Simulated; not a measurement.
# NaB: a two-dimensional strain map

The task, for NaB: map the energy over biaxial and axial strain.

Computed with an electronic-structure code (DFT PBEsol, scalar-relativistic, plane waves, PAW, unless a step's input says otherwise).

**1. Starting point**

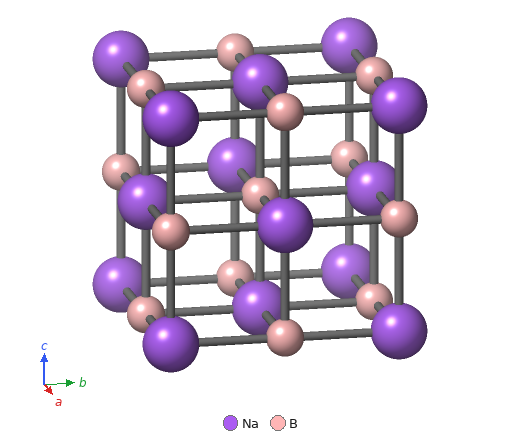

The starting structure, seen slightly off an axis (sodium purple, boron pink). Atoms on the faces are drawn again on the opposite ones. The cell drawn here is the conventional one.

As a file:

```cif
data_structure
_symmetry_space_group_name_H-M 'P 1'
_symmetry_Int_Tables_number 1
_cell_length_a 3.7956
_cell_length_b 3.7956
_cell_length_c 3.7956
_cell_angle_alpha 60.000
_cell_angle_beta 60.000
_cell_angle_gamma 60.000
_cell_volume 38.66
loop_
_atom_site_label
_atom_site_type_symbol
_atom_site_fract_x
_atom_site_fract_y
_atom_site_fract_z
_atom_site_occupancy
Na1 Na 0.00000 0.00000 0.00000 1
B1 B 0.50000 0.50000 0.50000 1
```

Source of the structure: the Materials Project (structure only).

**2. Probe: one point at the start**

File input.yaml:

```yaml
crystal:
  lattice:
    - [0.0, 2.683869, 2.683869]
    - [2.683869, 0.0, 2.683869]
    - [2.683869, 2.683869, 0.0]
  atoms:
    - { symbol: Na, position: [0.0, 0.0, 0.0] }
    - { symbol: B, position: [0.5, 0.5, 0.5] }
basis:
  ecutwfc: 420
kpoints:
  mp_grid: { grid: [6, 6, 6] }
hamiltonian:
  xc: pbesol
scf:
  occupations: { method: gaussian, width: 0.1 }
output:
  forces: true
  stress: true
  eigenvalues: true
```

Launch:

```
$ dft run input.yaml --threads 1 --pin off --max-ram 1228MiB --backend cpu --events-out ev --progress --plain --runs-dir out
```

What it wrote (excerpt; [...] marks lines left out):

```text
[...]
SCF converged after 6 iterations
Free energy (F): -1624.664962 eV
[...]
E sigma→0 (E₀):  -1624.659946 eV
Entropy (-TS):   -0.010033 eV (-5.016 meV/atom)
Fermi energy:    2.653653 eV
[...]
--- Forces (eV/Å), atoms counted from 1 ---
  atom   1  Na    -0.00000000     0.00000000     0.00000000
  atom   2  B      0.00000000    -0.00000000    -0.00000000
[...]
--- Stress (GPa, compression-positive) ---
       -0.742497      -0.000000      -0.000000
        0.000000      -0.742497       0.000000
        0.000000       0.000000      -0.742497
  P = ⅓ Tr σ = -0.7425 GPa (-7.425 kbar)
--- Band table (eV; the first three rows and the last of 16) ---
  k-point 0: bands = ["-48.1676", "-20.2545", "-20.2545", "-20.2545", "-4.4920", "5.0716", "5.0716", "5.0716", "10.0740", "12.7863"]
[...]
```

Run time: 0.56 s. Hardware: 1 thread of an x86-64 CPU, shared host; peak memory 0.31 GiB.

No relaxation comes first: the listed cell is the starting point.

**3. The reference: the undisturbed cell on the scan's mesh**

input.yaml: that of step 2 with these lines changed.

```diff
@@ -11,3 +11,3 @@
 kpoints:
-  mp_grid: { grid: [6, 6, 6] }
+  mp_grid: { grid: [16, 16, 16] }
 hamiltonian:
@@ -15,3 +15,3 @@
 scf:
-  occupations: { method: gaussian, width: 0.1 }
+  occupations: { method: gaussian, width: 0.15 }
 output:
@@ -20 +20,5 @@
   eigenvalues: true
+  write_density: true
+  write_potential: true
+  elf: true
+  volumetric_format: npy
```

Launch:

```
$ dft run input.yaml --threads 1 --pin off --max-ram 1228MiB --backend cpu --events-out ev --progress --plain --runs-dir out
```

What it wrote:

```text
Warning: RAYON_NUM_THREADS=1 ignored (pool sized by the plan → 1); use --threads N
Engine: dft, x86_64-unknown-linux-gnu
Pseudopotentials: kind: paw
Pseudopotential: Na, paw, valence charge 9, recommended cutoff 420 eV (normal), Na.paw
Pseudopotential: B, paw, valence charge 3, recommended cutoff 420 eV (normal), B.paw
Functional definition: PBEsol
  exchange = pbesol_x
  correlation = pbesol_c
Crystal: 2 atoms, lattice volume = 38.665 Å³
Basis set: ecut = 420 eV, 749 PW (Γ), exchange–correlation on 54×54×54 points (8 copies of the dense FFT grid, shifted against one another)
Bands: 10, of which v1, the nominal top of the filled ones, is band 6 counted from 1 (5 counted from 0)
Symmetry: 48 space group operations
Space group: Fm-3m (ITA 225), of the structure as read, at distance tolerance 3.4e-5 Å
k-points: 145 of 4096
Non-local potential: Na, projectors of the file, l = 0: 3, l = 1: 2, l = 2: 1
Non-local potential: B, projectors of the file, l = 0: 2, l = 1: 2, l = 2: 1
PAW form: soft (Blöchl's): semilocal exchange-correlation on the pseudo side does not see the compensation charge
PAW frozen core: Na, regenerated for the run's functional, and the local potential with it (the file was generated under x = pbe(κ = 0.804, μ = 0.2195149727645171), c = pbe(β = 0.06672455060314922))
PAW frozen core: B, regenerated for the run's functional, and the local potential with it (the file was generated under x = pbe(κ = 0.804, μ = 0.2195149727645171), c = pbe(β = 0.06672455060314922))
PAW one-centre angular grid: Na, 110 points (default); XC on 64 Gauss nodes
PAW one-centre angular grid: B, 110 points (default); XC on 64 Gauss nodes
Initial density: superposition of atomic densities (neutral atoms: chi_scale 0, normalization atom), corrected by the library's trained network
Initial wavefunctions: pseudopotential atomic-orbital guess
Functional: x = pbesol(κ = 0.804, μ = 0.12345679012345678), c = pbesol(β = 0.046)
SCF iter   1: F=—  HF=-1624.680540 eV  |F-HF|=—  |Δ(HF+E_count)|=         —  Δρ=2.99e-3  dr2=2.20e-3  ethr=1.77e-3  ⟨swp⟩=4.9  Hψ=7921  notcnv=0
preconditioner: auto → none  [metal: Δε(μ)=0.024 eV  Ē_g=7.870 eV  σ=0.150 eV  W_gap=0.09  n_scr=8 (ndim 8)  ℏωp=11.9 eV  f_vac=0.000  D(μ)=1.13/eV (n_scr^D=8)  sad-step TF]
SCF iter   2: F=—  HF=-1624.678902 eV  |F-HF|=—  |Δ(HF+E_count)|=   1.64e-3  Δρ=9.55e-4  dr2=3.26e-4  ethr=1.84e-5  ⟨swp⟩=2.2  Hψ=3450  notcnv=0
SCF iter   3: F=—  HF=-1624.678781 eV  |F-HF|=—  |Δ(HF+E_count)|=   1.21e-4  Δρ=2.35e-4  dr2=1.79e-5  ethr=2.71e-6  ⟨swp⟩=2.0  Hψ=2224  notcnv=0
SCF iter   4: F=—  HF=-1624.678777 eV  |F-HF|=—  |Δ(HF+E_count)|=   4.17e-6  Δρ=1.61e-4  dr2=1.17e-5  ethr=1.49e-7  ⟨swp⟩=2.0  Hψ=2309  notcnv=0
SCF iter   5: F=—  HF=-1624.678772 eV  |F-HF|=—  |Δ(HF+E_count)|=   4.91e-6  Δρ=5.65e-5  dr2=1.31e-6  ethr=9.72e-8  ⟨swp⟩=2.0  Hψ=1652  notcnv=0
SCF iter   6: F=-1624.678771 eV  HF=-1624.678771 eV  |F-HF|=1.29e-9  |Δ(HF+E_count)|=   6.61e-7  Δρ=2.81e-6  dr2=4.03e-9  ethr=8.33e-10  ⟨swp⟩=6.1  Hψ=8154  notcnv=0
SCF 1 converged in 6 iterations: F = -1624.678771 eV  dr2 = 4.03e-9
SCF converged after 6 iterations
Free energy (F): -1624.678771 eV
Harris-Foulkes:  -1624.678771 eV  (|F-HF|=1.29e-9)
Internal energy: -1624.666043 eV  (E = F + TS)
E sigma→0 (E₀):  -1624.672407 eV
Entropy (-TS):   -0.012729 eV (-6.364 meV/atom)
Fermi energy:    2.650615 eV
--- Per-component energies (eV) ---
  E_band       = -219.790714
  E_kinetic    = 155.523102
  E_local      = -1386.714933  (includes V_loc(G=0)·N_el)
  E_nonlocal   = 131.800027
  E_hartree    = 501.024771
  E_xc         = -65.450014
  E_vxc        = -81.338816  (∫ρ·V_xc dr)
  E_paw        = -328.511368  (= ΣΔE_a)
  E_vpaw       = -41.108995  (= ΣTr[D̂ρ^β])
  E_aug_tail   = -0.000011  (compensation charges beyond the density's cutoff)
  E_ewald      = -632.407020
  E_core_change = 0.069405  (= ΣΔE_core)
  E_smearing   = -0.012729  (= −TS)
  E_closure    = -0.000000  (closes the sum)
  Σ components = -1624.678771   (vs F -1624.678771, Δ=0.00e0)
--- Forces (eV/Å), atoms counted from 1 ---
  atom   1  Na    -0.00000000    -0.00000000    -0.00000000
  atom   2  B      0.00000000    -0.00000000     0.00000000
  max |Σ_I F_I| component: 3.11e-30 eV/Å
--- Stress (GPa, compression-positive) ---
       -0.951918      -0.000000      -0.000000
       -0.000000      -0.951918       0.000000
        0.000000      -0.000000      -0.951918
  P = ⅓ Tr σ = -0.9519 GPa (-9.519 kbar)
--- Band table (eV; the first three rows and the last of 145) ---
  k-point 0: bands = ["-48.1565", "-20.2435", "-20.2435", "-20.2435", "-4.4999", "5.0588", "5.0588", "5.0588", "10.0663", "12.7841"]
  k-point 1: bands = ["-48.1564", "-20.2451", "-20.2436", "-20.2436", "-4.4522", "4.8702", "5.0311", "5.0311", "10.1820", "12.4493"]
  k-point 2: bands = ["-48.1563", "-20.2498", "-20.2441", "-20.2441", "-4.3110", "4.3660", "4.9542", "4.9542", "10.4151", "11.9775"]
  k-point 144: bands = ["-48.1541", "-20.2696", "-20.2696", "-20.2587", "-1.9588", "2.0989", "2.0989", "3.1300", "11.1752", "11.7283"]
```

Wall time 2.9 s (1 thread of an x86-64 CPU, shared host); peak memory 0.38 GiB.

Axes a, b and c in the maps are those of this run's conventional cell (a, b, c = 5.368, 5.368, 5.368 Å).

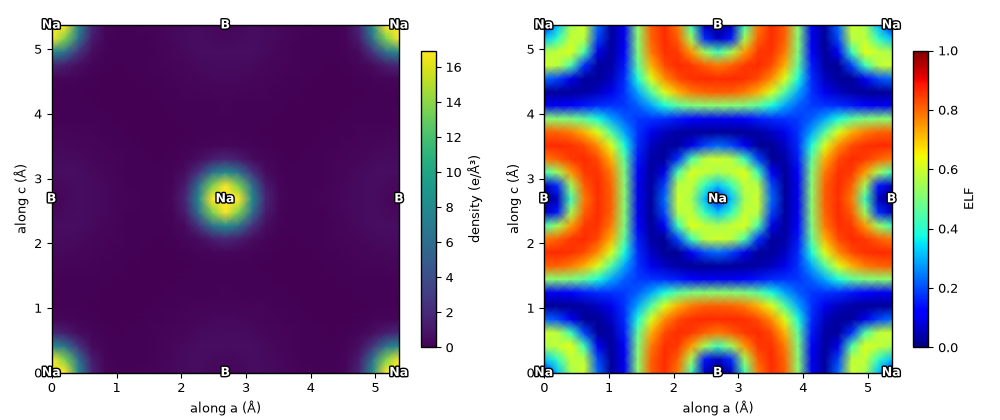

Density (left) and ELF (right) in a lattice plane of the grid's cell (edges 5.37 and 5.37 Å, at 0.000 of the third edge), which holds Na and B. Only atoms in the plane are labelled; the density scale stops at 16.94 e/Å³. Both are smooth fields of the valence electrons: close to the nuclei they are not physical.

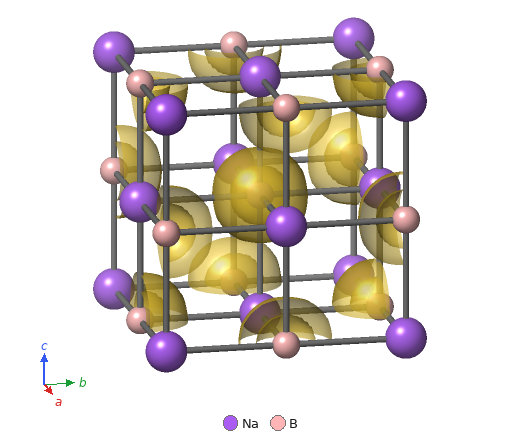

Surface of ELF = 0.81, drawn in one cell.

Outside the cores ELF peaks at 0.87 in the shell around B, 0.9 Å from B.

Reference values: F = -1624.6788 eV; pressure -0.95 GPa; largest force 0.000 eV/Å; gap on the mesh none (metal).

**4. The scan: a two-dimensional strain map**

The cell is strained by p along both x and y and by q along z, with fractional coordinates fixed.

**5. At p = -0.030, q = -0.030**

File input.yaml:

```yaml
crystal:
  lattice:
    - [0.0, 2.60335293, 2.60335293]
    - [2.60335293, 0.0, 2.60335293]
    - [2.60335293, 2.60335293, 0.0]
  atoms:
    - { symbol: Na, position: [0.0, 0.0, 0.0] }
    - { symbol: B, position: [0.5, 0.5, 0.5] }
basis:
  ecutwfc: 420
kpoints:
  mp_grid: { grid: [16, 16, 16] }
hamiltonian:
  xc: pbesol
scf:
  occupations: { method: gaussian, width: 0.15 }
output:
  forces: true
  stress: true
  eigenvalues: true
```

Launch:

```
$ dft run input.yaml --threads 1 --pin off --max-ram 1228MiB --backend cpu --events-out ev --progress --plain --runs-dir out
```

What it wrote (excerpt; [...] marks lines left out):

```text
Warning: RAYON_NUM_THREADS=1 ignored (pool sized by the plan → 1); use --threads N
[...]
Pseudopotentials: kind: paw
Pseudopotential: Na, paw, valence charge 9, recommended cutoff 420 eV (normal), Na.paw
Pseudopotential: B, paw, valence charge 3, recommended cutoff 420 eV (normal), B.paw
Functional definition: PBEsol
[...]
Crystal: 2 atoms, lattice volume = 35.288 Å³
[...]
  atom   1  Na    -0.00000000    -0.00000000    -0.00000000
  atom   2  B      0.00000000    -0.00000000    -0.00000000
[...]
--- Stress (GPa, compression-positive) ---
        1.769839      -0.000000       0.000000
        0.000000       1.769839       0.000000
        0.000000       0.000000       1.769839
  P = ⅓ Tr σ = 1.7698 GPa (17.698 kbar)
--- Band table (eV; the first three rows and the last of 145) ---
  k-point 0: bands = ["-47.4635", "-19.5513", "-19.5513", "-19.5513", "-4.1992", "5.8626", "5.8626", "5.8626", "11.6210", "13.7422"]
[...]
```

It took 1.9 s on 1 thread of an x86-64 CPU, shared host; peak memory 0.38 GiB.

**6. Changing settings: mp_grid.grid [24, 24, 24], occupations.method tetrahedron_uncorrected, width left out**

input.yaml: that of step 5 with these lines changed.

```diff
@@ -11,3 +11,3 @@
 kpoints:
-  mp_grid: { grid: [16, 16, 16] }
+  mp_grid: { grid: [24, 24, 24] }
 hamiltonian:
@@ -15,6 +15,6 @@
 scf:
-  occupations: { method: gaussian, width: 0.15 }
+  occupations: { method: tetrahedron_uncorrected }
 output:
   forces: true
+  eigenvalues: true
   stress: true
-  eigenvalues: true
```

Launch:

```
$ dft run input.yaml --threads 1 --pin off --max-ram 1228MiB --backend cpu --events-out ev --progress --plain --runs-dir out
```

What it wrote (excerpt; [...] marks lines left out):

```text
Warning: RAYON_NUM_THREADS=1 ignored (pool sized by the plan → 1); use --threads N
[...]
Pseudopotentials: kind: paw
Pseudopotential: Na, paw, valence charge 9, recommended cutoff 420 eV (normal), Na.paw
Pseudopotential: B, paw, valence charge 3, recommended cutoff 420 eV (normal), B.paw
Functional definition: PBEsol
[...]
Crystal: 2 atoms, lattice volume = 35.288 Å³
[...]
  atom   1  Na    -0.00000000     0.00000000     0.00000000
  atom   2  B      0.00000000    -0.00000000    -0.00000000
[...]
--- Stress (GPa, compression-positive) ---
        1.792781      -0.000000      -0.000000
        0.000000       1.792781       0.000000
       -0.000000       0.000000       1.792781
  P = ⅓ Tr σ = 1.7928 GPa (17.928 kbar)
--- Band table (eV; the first three rows and the last of 413) ---
  k-point 0: bands = ["-47.4640", "-19.5518", "-19.5518", "-19.5518", "-4.1986", "5.8636", "5.8636", "5.8636", "11.6217", "13.7424"]
[...]
```

It took 4.4 s on 1 thread of an x86-64 CPU, shared host; peak memory 0.46 GiB.

| run | ending | energy change | pressure (GPa) | gap (eV) | force (eV/Å) | cycles | time |
| --- | --- | --- | --- | --- | --- | --- | --- |
| step 5 | converged | 0 | 1.8 | 0.00 | 0.00 | 6 | 1.9 s |
| variant | converged | +3.8 meV/atom (σ→0) | 1.8 | 0.00 | 0.00 | 6 | 4.4 s |

Changing the k-point mesh and smearing moves the energy by +3.8 meV/atom (σ→0 values). More than one kind of setting changed, and this run alone doesn't tell their shares apart. Cost: 4.4 s against 1.9 s.

**7. At p = -0.030, q = 0.000**

input.yaml: that of step 5 with these lines changed.

```diff
@@ -2,4 +2,4 @@
   lattice:
-    - [0.0, 2.60335293, 2.60335293]
-    - [2.60335293, 0.0, 2.60335293]
+    - [0.0, 2.60335293, 2.683869]
+    - [2.60335293, 0.0, 2.683869]
     - [2.60335293, 2.60335293, 0.0]
```

Launch:

```
$ dft run input.yaml --threads 1 --pin off --max-ram 1228MiB --backend cpu --events-out ev --progress --plain --runs-dir out
```

What it wrote (excerpt; [...] marks lines left out):

```text
[...]
SCF converged after 6 iterations
Free energy (F): -1624.674606 eV
[...]
E sigma→0 (E₀):  -1624.668498 eV
Entropy (-TS):   -0.012216 eV (-6.108 meV/atom)
Fermi energy:    3.034875 eV
[...]
--- Forces (eV/Å), atoms counted from 1 ---
  atom   1  Na    -0.00000000     0.00000000     0.00000000
  atom   2  B      0.00000000     0.00000000     0.00000000
[...]
--- Stress (GPa, compression-positive) ---
        1.703853       0.000000       0.000000
        0.000000       1.703853       0.000000
        0.000000       0.000000      -0.979178
  P = ⅓ Tr σ = 0.8095 GPa (8.095 kbar)
--- Band table (eV; the first three rows and the last of 349) ---
  k-point 0: bands = ["-47.6993", "-19.7897", "-19.7897", "-19.7818", "-4.3039", "5.5802", "5.5802", "5.5952", "11.0691", "13.2714"]
[...]
```

Wall time 3.5 s (1 thread of an x86-64 CPU, shared host); peak memory 0.45 GiB.

**8. Changing settings: ecutwfc 800 eV, xc pbe, scf.algorithm density_mixing**

input.yaml: that of step 7 with these lines changed.

```diff
@@ -9,3 +9,3 @@
 basis:
-  ecutwfc: 420
+  ecutwfc: "800 eV"
 kpoints:
@@ -13,8 +13,9 @@
 hamiltonian:
-  xc: pbesol
+  xc: pbe
 scf:
   occupations: { method: gaussian, width: 0.15 }
+  algorithm: density_mixing
 output:
   forces: true
+  eigenvalues: true
   stress: true
-  eigenvalues: true
```

Launch:

```
$ dft run input.yaml --threads 1 --pin off --max-ram 1228MiB --backend cpu --events-out ev --progress --plain --runs-dir out
```

What it wrote (excerpt; [...] marks lines left out):

```text
Warning: RAYON_NUM_THREADS=1 ignored (pool sized by the plan → 1); use --threads N
[...]
Pseudopotentials: kind: paw
Pseudopotential: Na, paw, valence charge 9, recommended cutoff 420 eV (normal), Na.paw
Pseudopotential: B, paw, valence charge 3, recommended cutoff 420 eV (normal), B.paw
Functional definition: PBE
[...]
Crystal: 2 atoms, lattice volume = 36.380 Å³
[...]
  atom   1  Na    -0.00000000     0.00000000     0.00000000
  atom   2  B      0.00000000     0.00000000    -0.00000000
[...]
--- Stress (GPa, compression-positive) ---
        2.993981       0.000000       0.000000
        0.000000       2.993981       0.000000
        0.000000       0.000000       0.259902
  P = ⅓ Tr σ = 2.0826 GPa (20.826 kbar)
--- Band table (eV; the first three rows and the last of 349) ---
  k-point 0: bands = ["-47.9651", "-19.8855", "-19.8855", "-19.8788", "-4.2581", "5.5922", "5.5922", "5.6059", "11.1255", "13.4253"]
[...]
```

Run time: 8.3 s. Hardware: 1 thread of an x86-64 CPU, shared host; peak memory 0.64 GiB.

| run | ending | energy change | pressure (GPa) | gap (eV) | force (eV/Å) | cycles | time |
| --- | --- | --- | --- | --- | --- | --- | --- |
| step 7 | converged | - | 0.8 | 0.00 | 0.00 | 6 | 3.5 s |
| variant | converged | not comparable | 2.1 | 0.00 | 0.00 | 6 | 8.3 s |

A change of functional puts the total energy on another scale; the pressure goes from 0.8 to 2.1 GPa. The cutoff changed too. Cost: 8.3 s against 3.5 s.

**9. At p = -0.030, q = 0.030**

input.yaml: that of step 7 with these lines changed.

```diff
@@ -2,4 +2,4 @@
   lattice:
-    - [0.0, 2.60335293, 2.683869]
-    - [2.60335293, 0.0, 2.683869]
+    - [0.0, 2.60335293, 2.76438507]
+    - [2.60335293, 0.0, 2.76438507]
     - [2.60335293, 2.60335293, 0.0]
```

Launch:

```
$ dft run input.yaml --threads 1 --pin off --max-ram 1228MiB --backend cpu --events-out ev --progress --plain --runs-dir out
```

What it wrote (excerpt; [...] marks lines left out):

```text
[...]
SCF converged after 6 iterations
Free energy (F): -1624.660750 eV
[...]
E sigma→0 (E₀):  -1624.654745 eV
Entropy (-TS):   -0.012010 eV (-6.005 meV/atom)
Fermi energy:    2.842367 eV
[...]
--- Forces (eV/Å), atoms counted from 1 ---
  atom   1  Na     0.00000000     0.00000000     0.00000000
  atom   2  B     -0.00000000    -0.00000000    -0.00000000
[...]
--- Stress (GPa, compression-positive) ---
        1.629963      -0.000000       0.000000
       -0.000000       1.629963       0.000000
        0.000000       0.000000      -2.981217
  P = ⅓ Tr σ = 0.0929 GPa (0.929 kbar)
--- Band table (eV; the first three rows and the last of 349) ---
  k-point 0: bands = ["-47.9245", "-20.0165", "-20.0165", "-20.0042", "-4.4025", "5.3148", "5.3148", "5.3375", "10.5221", "12.8378"]
[...]
```

It took 4.2 s on 1 thread of an x86-64 CPU, shared host; peak memory 0.45 GiB.

**10. A further run, with the input changed**

input.yaml: that of step 9 with these lines changed.

```diff
@@ -9,3 +9,3 @@
 basis:
-  ecutwfc: 420
+  ecutwfc: "30 meV"
 kpoints:
@@ -16,5 +16,6 @@
   occupations: { method: gaussian, width: 0.15 }
+  max_iter: 60
 output:
   forces: true
+  eigenvalues: true
   stress: true
-  eigenvalues: true
```

Launch:

```
$ dft run input.yaml --threads 1 --pin off --max-ram 1228MiB --backend cpu --events-out ev --progress --plain --runs-dir out
```

What it wrote:

```text
Error: inconsistent input (basis.ecutwfc, kpoints): the smallest per-k basis holds n_pw = 0 plane waves (k-point 1, counted from 0 among those solved) but the deck needs at least 7 band(s) per channel, and no run solves more bands than the smallest per-k basis has plane waves; raise basis.ecutwfc until the smallest per-k basis, which caps the automatic band count, holds at least 7 plane waves
```

Wall time 0.08 s (1 thread, shared host); peak memory 0.09 GiB.

**11. Diagnosis**

The program refused the input before any cycle. Its message: «inconsistent input (basis.ecutwfc, kpoints): the smallest per-k basis holds n_pw = 0 plane waves (k-point 1, counted from 0 among those solved) but the deck needs at least 7 band(s) per channel ...»

Look at the input: basis.ecutwfc is 30 meV. The trouble is the unit typed with the number. At this value the smallest basis holds 0 plane waves, fewer than the 7 bands to be solved.

Fix: set basis.ecutwfc to 420.

**12. p = 0.000, q = -0.030**

input.yaml: that of step 9 with these lines changed.

```diff
@@ -2,5 +2,5 @@
   lattice:
-    - [0.0, 2.60335293, 2.76438507]
-    - [2.60335293, 0.0, 2.76438507]
-    - [2.60335293, 2.60335293, 0.0]
+    - [0.0, 2.683869, 2.60335293]
+    - [2.683869, 0.0, 2.60335293]
+    - [2.683869, 2.683869, 0.0]
   atoms:
```

Launch:

```
$ dft run input.yaml --threads 1 --pin off --max-ram 1228MiB --backend cpu --events-out ev --progress --plain --runs-dir out
```

What it wrote (excerpt; [...] marks lines left out):

```text
[...]
SCF converged after 6 iterations
Free energy (F): -1624.676651 eV
[...]
E sigma→0 (E₀):  -1624.670440 eV
Entropy (-TS):   -0.012421 eV (-6.211 meV/atom)
Fermi energy:    2.839027 eV
[...]
--- Forces (eV/Å), atoms counted from 1 ---
  atom   1  Na    -0.00000000     0.00000000     0.00000000
  atom   2  B      0.00000000     0.00000000     0.00000000
[...]
--- Stress (GPa, compression-positive) ---
       -0.981559       0.000000       0.000000
        0.000000      -0.981559      -0.000000
        0.000000       0.000000       1.673270
  P = ⅓ Tr σ = -0.0966 GPa (-0.966 kbar)
--- Band table (eV; the first three rows and the last of 349) ---
  k-point 0: bands = ["-47.9303", "-20.0234", "-20.0150", "-20.0150", "-4.4041", "5.3001", "5.3260", "5.3260", "10.5540", "13.0301"]
[...]
```

Run time: 3.2 s. Hardware: 1 thread of an x86-64 CPU, shared host; peak memory 0.45 GiB.

**13. At p = 0.000, q = 0.030**

input.yaml: that of step 12 with these lines changed.

```diff
@@ -2,4 +2,4 @@
   lattice:
-    - [0.0, 2.683869, 2.60335293]
-    - [2.683869, 0.0, 2.60335293]
+    - [0.0, 2.683869, 2.76438507]
+    - [2.683869, 0.0, 2.76438507]
     - [2.683869, 2.683869, 0.0]
```

Launch:

```
$ dft run input.yaml --threads 1 --pin off --max-ram 1228MiB --backend cpu --events-out ev --progress --plain --runs-dir out
```

What it wrote (excerpt; [...] marks lines left out):

```text
[...]
SCF converged after 6 iterations
Free energy (F): -1624.664601 eV
[...]
E sigma→0 (E₀):  -1624.658230 eV
Entropy (-TS):   -0.012742 eV (-6.371 meV/atom)
Fermi energy:    2.472148 eV
[...]
--- Forces (eV/Å), atoms counted from 1 ---
  atom   1  Na     0.00000000     0.00000000     0.00000000
  atom   2  B     -0.00000000    -0.00000000    -0.00000000
[...]
--- Stress (GPa, compression-positive) ---
       -0.941699      -0.000000       0.000000
       -0.000000      -0.941699       0.000000
        0.000000       0.000000      -2.857721
  P = ⅓ Tr σ = -1.5804 GPa (-15.804 kbar)
--- Band table (eV; the first three rows and the last of 349) ---
  k-point 0: bands = ["-48.3733", "-20.4616", "-20.4616", "-20.4567", "-4.5905", "4.8067", "4.8067", "4.8266", "9.5831", "12.3568"]
[...]
```

It took 4.3 s on 1 thread of an x86-64 CPU, shared host; peak memory 0.46 GiB.

(Continued in part 2 of 2.)
